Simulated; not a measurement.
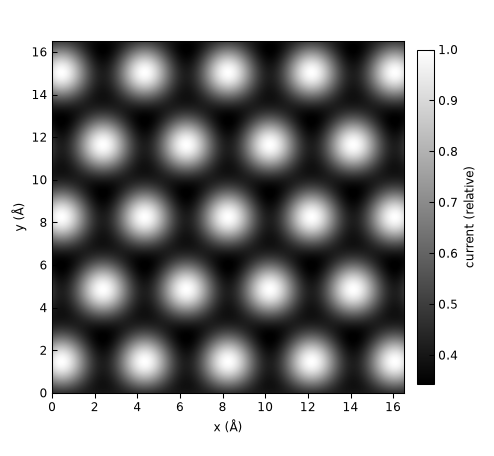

Simulated STM image (constant-height image 3.5 Å above the topmost atom, sample bias +1.50 V).

Images follow the Tersoff–Hamann model: the current is the local density of the sample's states between the Fermi level and the bias, at the tip's centre. Bias windows are sharp sums over the levels of the k mesh.

**Read the surface lattice from the image: type, spacings and angle.**

The pattern repeats on a hexagonal lattice with shortest vectors of 3.9 Å at 60° (or 120°), a cell of 13.4 Å².

The surface:

Ga2AsP(001) (R3m bulk, the cell from a database of computed structures, not from a measurement, 8 atomic planes (those closer than 0.6 Å count as one), 10 Å, As-terminated). The brightest spots lie over the top As atoms; the darkest points are over the Ga atoms 0.9 Å below the top plane.

Method: DFT LDA, scalar-relativistic, plane waves, PAW. Cutoff 420 eV, 15 × 15 k-points, Gaussian smearing 0.05 eV, dipole correction. The slab is a cut without reconstruction beyond its cell, at the source's lattice constants, with its lower half held fixed and the rest relaxed. No spin polarisation. The run couldn't confirm all of its levels under its output density. The run warns that the functional's potential is rough in the thin density of the vacuum, where the tip is; weak contrasts and barriers may feel it.

Of two timed runs behind this (inputs of 8 atoms), the shorter took 72 s of wall time and the longer 82 s, on one thread of Intel Xeon Platinum 8488C (Sapphire Rapids). Among them: LDA relaxation, 82 s. Launch command: `dft run input.yaml --threads 1 --pin off --max-ram 2211MiB --backend cpu --events-out ev --progress --plain --runs-dir out`. The hosts were shared, so the times are rough. The program was a development build.
